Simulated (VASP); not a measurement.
# P2W: cell size against the level of theory

How close do the usual functionals, with and without dispersion, come to the cell of P2W? The levels: PBEsol, LDA, PBE, r2SCAN and PBEsol + D3(BJ). The start is a cell from a database of measured crystal structures.

Calculated with VASP 6.6.1; PBEsol; plane waves and PAW (P, W), in the first sound run; inputs show where later runs differ.

### 1. Starting point

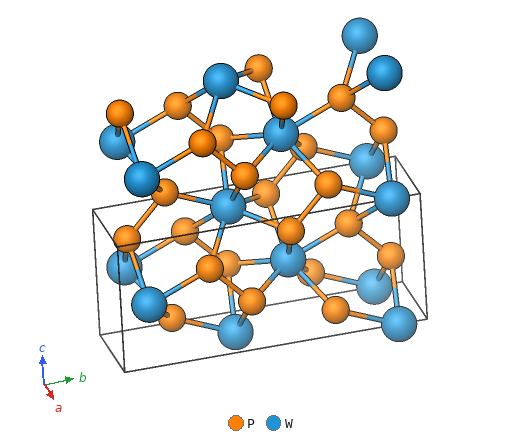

The starting structure, seen from a free direction (phosphorus orange, tungsten blue). 1×1×2 cells are drawn. This picture shows the conventional cell, with its axes. Some periodic images of atoms are drawn too.

Structure file:

```xyz
6
Lattice="3.1649 0.0000 0.0000 0.0000 0.0000 4.9732 1.5824 -5.5800 0.0000" Properties=species:S:1:pos:R:3 pbc="T T T"
P     1.5824   -0.7823    0.5804
P     3.1649   -4.7976    3.0670
P     1.5824   -2.2543    3.9801
P     3.1649   -3.3257    1.4935
W     1.5824   -4.5405    0.0000
W     3.1649   -1.0394    2.4866
```

### 2. Relaxation with PBEsol

Properties are meant for the cell that this level of theory prefers, so cell and atoms are relaxed first (ISIF = 3) until forces and stress are small; EDIFFG sets the threshold. PBEsol restores the gradient expansion of exchange and is tuned for the cells of solids.

INCAR reads:

```
SYSTEM = P2W
PREC = Accurate
ENCUT = 520
EDIFF = 1E-06
NELM = 100
ISMEAR = -1
SIGMA = 0.05
LREAL = .FALSE.
ALGO = Normal
GGA = PS
NBANDS = 22
LASPH = .TRUE.
LORBIT = 11
LWAVE = .FALSE.
LCHARG = .FALSE.
KPAR = 2
IBRION = 2
NSW = 60
ISIF = 3
EDIFFG = -0.01
```

POSCAR reads:

```
P2W
1.0
    3.1649000000      0.0000000000      0.0000000000
    0.0000000000      0.0000000000      4.9732000000
    1.5824500000     -5.5799500000      0.0000000000
P W
4 2
Direct
    0.4299000000      0.1167000000      0.1402000000
    0.5701000000      0.6167000000      0.8598000000
    0.2980000000      0.8003000000      0.4040000000
    0.7020000000      0.3003000000      0.5960000000
    0.0931400000      0.0000000000      0.8137200000
    0.9068600000      0.5000000000      0.1862800000
```

KPOINTS reads:

```
Automatic mesh
0
Gamma
7 5 7
0 0 0
```

Potentials, in the order of the species: P and W (PBE family, release 64).

Command:

```
$ mpirun -np 2 vasp_std
```

Output:

```text
[banner, memory and clock lines left out]
running    2 mpi-ranks, on    1 nodes
 distrk:  each k-point on    1 cores,    2 groups
 distr:  one band on    1 cores,    1 groups

 POSCAR found type information on POSCAR P W
 POSCAR found :  2 types and       6 ions
|                                                                             |
|               ----> ADVICE to this user running VASP <----                  |
|                                                                             |
|     You enforced a specific xc type in the INCAR file but a different       |
|     [... a line on the potential file left out ...]
|     I HOPE YOU KNOW WHAT YOU ARE DOING!                                     |
|                                                                             |

 LDA part: xc-table for (Slater+PW92), standard interpolation
 POSCAR, INCAR and KPOINTS ok, starting setup
 FFT: planning ... GRIDC
 FFT: planning ... GRID_SOFT
 FFT: planning ... GRID
 WAVECAR not read
 entering main loop
       N       E                     dE             d eps       ncg     rms          rms(c)
DAV:   1     0.113882052352E+03    0.11388E+03   -0.13949E+04  2112   0.129E+03
DAV:   2    -0.451117241654E+02   -0.15899E+03   -0.14952E+03  2656   0.267E+02
DAV:   3    -0.553335517015E+02   -0.10222E+02   -0.98172E+01  2912   0.591E+01
DAV:   4    -0.555896477520E+02   -0.25610E+00   -0.25431E+00  2854   0.100E+01
DAV:   5    -0.555950512075E+02   -0.54035E-02   -0.53975E-02  2880   0.132E+00    0.369E+01
DAV:   6    -0.539884051296E+02    0.16066E+01   -0.73660E+00  3276   0.135E+01    0.152E+01
DAV:   7    -0.537466784326E+02    0.24173E+00   -0.13706E+00  2808   0.701E+00    0.924E+00
DAV:   8    -0.536637899322E+02    0.82889E-01   -0.24290E-01  3000   0.318E+00    0.666E-01
DAV:   9    -0.536631852533E+02    0.60468E-03   -0.17543E-02  2776   0.764E-01    0.497E-01
DAV:  10    -0.536630085819E+02    0.17667E-03   -0.15046E-03  2700   0.233E-01    0.243E-01
DAV:  11    -0.536629627346E+02    0.45847E-04   -0.35338E-04  2826   0.107E-01    0.705E-02
DAV:  12    -0.536629675965E+02   -0.48619E-05   -0.62273E-05  2718   0.526E-02    0.175E-02
DAV:  13    -0.536629659690E+02    0.16275E-05   -0.45810E-06  2630   0.126E-02    0.957E-03
DAV:  14    -0.536629652015E+02    0.76748E-06   -0.15106E-06  1996   0.769E-03
   1 F= -.53662965E+02 E0= -.53657525E+02  d E =-.536630E+02
 curvature:   0.00 expect dE= 0.000E+00 dE for cont linesearch  0.000E+00
 trial: gam= 0.00000 g(F)=  0.528E-02 g(S)=  0.394E-01 ort = 0.000E+00 (trialstep = 0.100E+01)
 search vector abs. value=  0.447E-01
 bond charge predicted
       N       E                     dE             d eps       ncg     rms          rms(c)
DAV:   1    -0.536802883304E+02   -0.17322E-01   -0.16029E+00  2208   0.738E+00    0.283E+00
DAV:   2    -0.536577673019E+02    0.22521E-01   -0.53133E-02  2652   0.142E+00    0.193E+00
DAV:   3    -0.536469118291E+02    0.10855E-01   -0.31641E-02  2448   0.943E-01    0.420E-01
DAV:   4    -0.536466829295E+02    0.22890E-03   -0.14813E-03  2604   0.221E-01    0.156E-01
DAV:   5    -0.536466893279E+02   -0.63984E-05   -0.69508E-05  3052   0.464E-02    0.722E-02
DAV:   6    -0.536466944350E+02   -0.51071E-05   -0.93051E-06  2598   0.166E-02    0.862E-03
DAV:   7    -0.536466941912E+02    0.24381E-06   -0.71439E-07  1854   0.601E-03
   2 F= -.53646694E+02 E0= -.53641361E+02  d E =0.162710E-01
[...]
3 F= -.53671361E+02 E0= -.53665964E+02  d E =-.839581E-02
[...]
4 F= -.53672409E+02 E0= -.53666940E+02  d E =-.104750E-02
[...]
5 F= -.53672420E+02 E0= -.53666959E+02  d E =-.105932E-02
[...]
6 F= -.53672752E+02 E0= -.53667238E+02  d E =-.331460E-03
[...]
7 F= -.53672779E+02 E0= -.53667245E+02  d E =-.358618E-03
 curvature:  -0.73 expect dE=-0.731E-04 dE for cont linesearch -0.705E-07
 trial: gam= 0.14596 g(F)=  0.573E-04 g(S)=  0.423E-04 ort = 0.854E-05 (trialstep = 0.922E+00)
 search vector abs. value=  0.118E-03
 bond charge predicted
       N       E                     dE             d eps       ncg     rms          rms(c)
DAV:   1    -0.536728458832E+02   -0.65947E-04   -0.70592E-03  2112   0.440E-01    0.328E-02
DAV:   2    -0.536728322623E+02    0.13621E-04   -0.15687E-04  2906   0.790E-02    0.167E-02
DAV:   3    -0.536728268622E+02    0.54002E-05   -0.18406E-05  2726   0.245E-02    0.786E-03
DAV:   4    -0.536728258826E+02    0.97961E-06   -0.19258E-06  1900   0.884E-03
   8 F= -.53672826E+02 E0= -.53667262E+02  d E =-.469369E-04
 trial-energy change:   -0.000047  1 .order   -0.000049   -0.000093   -0.000005
 step:   0.9693(harm=  0.9693)  dis= 0.00095  next Energy=   -53.672828 (dE=-0.489E-04)
 reached required accuracy - stopping structural energy minimisation
```

Elapsed: 3 min, on 2 MPI ranks of AMD EPYC 7R43, shared host; peak memory 0.46 GiB.

Lines that name or quote the potential files are left out of all logs, and their timing lines are given in words.

OUTCAR, selected parts (step 2):

```text
ion  position               nearest neighbor table
   1  0.430  0.117  0.140-   3 2.15   5 2.48   5 2.48   6 2.49   6 2.49   2 2.94   2 2.94
   2  0.570  0.617  0.860-   4 2.15   6 2.48   6 2.48   5 2.49   5 2.49   1 2.94   1 2.94
   3  0.298  0.800  0.404-   1 2.15   6 2.49   6 2.49   5 2.49
   4  0.702  0.300  0.596-   2 2.15   5 2.49   5 2.49   6 2.49
   5  0.093  0.000  0.814-   1 2.48   1 2.48   2 2.49   2 2.49   4 2.49   4 2.49   3 2.49   6 3.24
                             6 3.24
   6  0.907  0.500  0.186-   2 2.48   2 2.48   1 2.49   1 2.49   3 2.49   3 2.49   4 2.49   5 3.24
                             5 3.24

  LATTYP: Found a base centered orthorhombic cell.
 ALAT       =     3.1649000000
 B/A-ratio  =     3.5261461658
 C/A-ratio  =     1.5713608645

 Subroutine GETGRP returns: Found  4 space group operations
 (whereof  2 operations were pure point group operations)

The static configuration has the point symmetry C_1h.
 The point group associated with its full space group is C_2v.

 Found     48 irreducible k-points:

   k-points           NKPTS =     48   k-points in BZ     NKDIM =     48   number of bands    NBANDS=     22

   dimension x,y,z NGX =    24 NGY =   40 NGZ =   48
   dimension x,y,z NGXF=    48 NGYF=   80 NGZF=   96

   ENCUT  =  520.0 eV  38.22 Ry    6.18 a.u.   5.88  9.25 10.78*2*pi/ulx,y,z

   NELECT =      32.0000    total number of electrons

 k-points in reciprocal lattice and weights: Automatic mesh
   0.00000000  0.00000000  0.00000000       0.004
   0.14285714  0.00000000  0.00000000       0.016
   0.28571429  0.00000000 -0.00000000       0.016
   0.42857143  0.00000000  0.00000000       0.016
   0.00000000  0.20000000  0.00000000       0.008
   0.14285714  0.20000000  0.00000000       0.033
   0.28571429  0.20000000 -0.00000000       0.033
   0.42857143  0.20000000  0.00000000       0.033
   0.00000000  0.40000000  0.00000000       0.008
[...]
0.00000000  0.40000000  0.42857143       0.016
  -0.14285714  0.40000000  0.42857143       0.016

 average (electrostatic) potential at core
       1 -79.9553       2 -79.9553       3 -79.6697       4 -79.6697       5 -36.0410
       6 -36.0410

 E-fermi :   9.2721

 k-point     1 :       0.0000    0.0000    0.0000
  band No.  band energies     occupation
    ...
     12       6.7457      2.00000
     13       7.1297      2.00000
     14       7.7344      2.00000
     15       8.0212      2.00000
     16       8.3862      2.00000
     17       9.5824      0.00403
     18      10.6351      0.00000
     19      10.6434      0.00000
     20      11.3053      0.00000
     21      12.1541      0.00000
    ...

 k-point     2 :       0.1429    0.0000    0.0000
  band No.  band energies     occupation
    ...
     12       6.5982      2.00000
     13       6.8891      2.00000
     14       7.5110      2.00000
     15       8.2938      2.00000
     16       8.8290      1.99972
     17      10.1018      0.00000
     18      10.2657      0.00000
     19      11.2673      0.00000
     20      11.4314      0.00000
     21      12.1316      0.00000
    ...

 k-point     3 :       0.2857    0.0000   -0.0000
  band No.  band energies     occupation
    ...
     12       6.1601      2.00000
     13       6.2625      2.00000
     14       6.9534      2.00000
     15       8.0555      2.00000
     16       9.2684      1.03748
     17      10.2918      0.00000
     18      10.7267      0.00000
     19      11.2218      0.00000
     20      12.1776      0.00000
     21      12.3746      0.00000
    ...

  Total        0.0124544     -0.0007402      0.0125050      0.0000000      0.0000000      0.0000000
  in kB        0.2299405     -0.0136663      0.2308743      0.0000000      0.0000000      0.0000000
  external PRESSURE =       0.1490495 kB  Pullay stress =       0.0000000 kB

  energy-cutoff  :      520.00
  volume of cell :       86.78
      direct lattice vectors                 reciprocal lattice vectors
     3.148963672  0.000000000  0.000000000     0.317564794  0.089852827  0.000000000
     0.000000000  0.000000000  4.952357006     0.000000000  0.000000000  0.201924053
     1.574481836 -5.564655184  0.000000000     0.000000000 -0.179705654  0.000000000

 POSITION                                       TOTAL-FORCE (eV/Angst)
 -----------------------------------------------------------------------------------
      1.57448     -0.78069      0.57962         0.000000     -0.001614      0.001520
      3.14896     -4.78397      3.05580        -0.000000      0.001614      0.001520
      1.57448     -2.25982      3.95952        -0.000000     -0.001056     -0.002698
      3.14896     -3.30483      1.48334         0.000000      0.001056     -0.002698
      1.57448     -4.52857      0.00217         0.000000     -0.004728      0.001178
      3.14896     -1.03609      2.47835        -0.000000      0.004728      0.001178
 -----------------------------------------------------------------------------------
    total drift:                               -0.000000      0.000000      0.000947

  FREE ENERGIE OF THE ION-ELECTRON SYSTEM (eV)
  ---------------------------------------------------
  free  energy   TOTEN  =       -53.6728258826 eV

  energy  without entropy=      -53.6616983074  energy(sigma->0) =      -53.66726209

 reached required accuracy - stopping structural energy minimisation

 total charge
# of ion       s       p       d       tot
------------------------------------------
    1        1.022   1.466   0.000   2.488
    2        1.022   1.466   0.000   2.488
    3        1.029   1.455   0.000   2.484
    4        1.029   1.455   0.000   2.484
    5        0.562   0.685   4.463   5.710
    6        0.562   0.685   4.463   5.710
--------------------------------------------------
tot          5.226   7.213   8.926  21.364

[... 3 further parts left out ...]
```

CONTCAR:

```
P2W
   1.00000000000000
     3.1489636721709582    0.0000000000000000    0.0000000000000000
     0.0000000000000000    0.0000000000000000    4.9523570058150916
     1.5744818360854791   -5.5646551837602480    0.0000000000000000
  P               W
     4     2
Direct
     0.4298527838578608    0.1170402042004675    0.1402944322842857
     0.5701472161421394    0.6170402042004677    0.8597055677157144
     0.2969486452347924    0.7995218438659429    0.4061027095304223
     0.7030513547652077    0.2995218438659429    0.5938972904695777
     0.0930955277746910    0.0004379519335912    0.8138089444506179
     0.9069044722253091    0.5004379519335910    0.1861910555493820
```

The k-mesh is coarse for a metal. The PAW data sets were made with PBE, which is usual practice but a small mismatch for other functionals. The data set W keeps the semicore shell frozen, which is cheaper and a little less accurate. The run keeps the 4 symmetry operations of its start, so it cannot find a distortion of lower symmetry.

Relaxation path:

```tsv
step	energy less that of the first step (eV)	largest force (eV/Å)	pressure (GPa)	volume (Å³)
1	0.0000	0.1690	-2.32	87.83
2	0.0163	0.2230	4.71	85.16
3	-0.0084	0.1477	0.17	86.83
4	-0.0094	0.0676	-0.08	86.87
5	-0.0095	0.0584	-0.06	86.86
6	-0.0098	0.0212	-0.02	86.81
7	-0.0098	0.0227	-0.01	86.80
8	-0.0099	0.0049	0.01	86.78
```

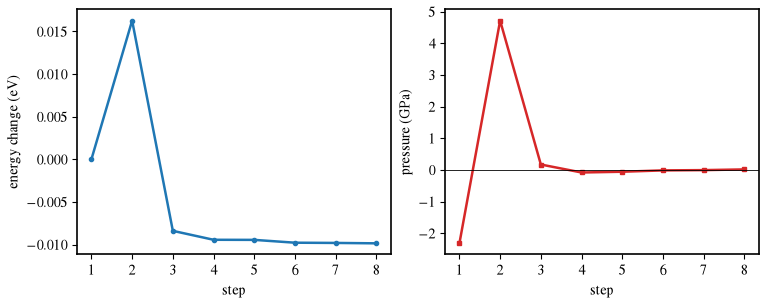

Energy and pressure along the relaxation.

```tsv
conventional cell, symmetrised	before	after	change
a (Å)	3.165	3.149	-0.5 %
b (Å)	11.160	11.129	-0.3 %
c (Å)	4.973	4.952	-0.4 %
volume (Å³/atom)	14.64	14.46	-1.2 %
```

The atoms that moved most (Å, as changes of fractional coordinates times the final cell):

```tsv
atom	dx	dy	dz	length
P4	0.000	0.012	-0.004	0.012
P3	0.000	-0.012	-0.004	0.012
```

Final coordinates:

```
P W
1.0
     3.14896    0.00000    0.00000
     0.00000    0.00000    4.95236
     1.57448   -5.56466    0.00000
P W
4 2
Direct
  0.42985 0.11704 0.14029
  0.57015 0.61704 0.85971
  0.29695 0.79952 0.40610
  0.70305 0.29952 0.59390
  0.09310 0.00044 0.81381
  0.90690 0.50044 0.18619
```

Numbers from this step:

| Item | Value |
| --- | --- |
| electrons | 32 |
| bands | 22 |
| irreducible k-points | 48 |
| symmetry operations | 4 |
| free energy (TOTEN) | -53.6728 eV |
| energy at zero smearing | -53.6673 eV |
| Fermi energy | 9.272 eV |
| pressure | 0.01490 GPa |
| metallic | yes |
| SCF cycles over all ionic steps | 49 |

It ends with a largest force of 0.005 eV/Å and a pressure of 0.01 GPa. The volume lies -1.2 % from that of the database's start, which holds the thermal and zero-point expansion of its experiment. The conventional cell has a = 3.149, b = 11.129 and c = 4.952 Å.

[end of part 1 of 3]

[Lines on the potential files, build, host, timing and source positions are cut from VASP's logs without a mark.]

[Logs are printed without paths, hosts, clocks, repeated set-up lines and the standing remarks that a program may print on its own settings, such as how far it seeks lower states.]

[Hosts, paths, dates, database ids (printed as entryN), source tags and the programs' standing remarks are cut or masked in the printed files.]

[A measured line is paired with the nearest computed mode of its activity, which favours agreement.]

[In band tables of VASP the shares of atoms and orbitals are scaled to a sum of 1 inside the atoms' spheres.]
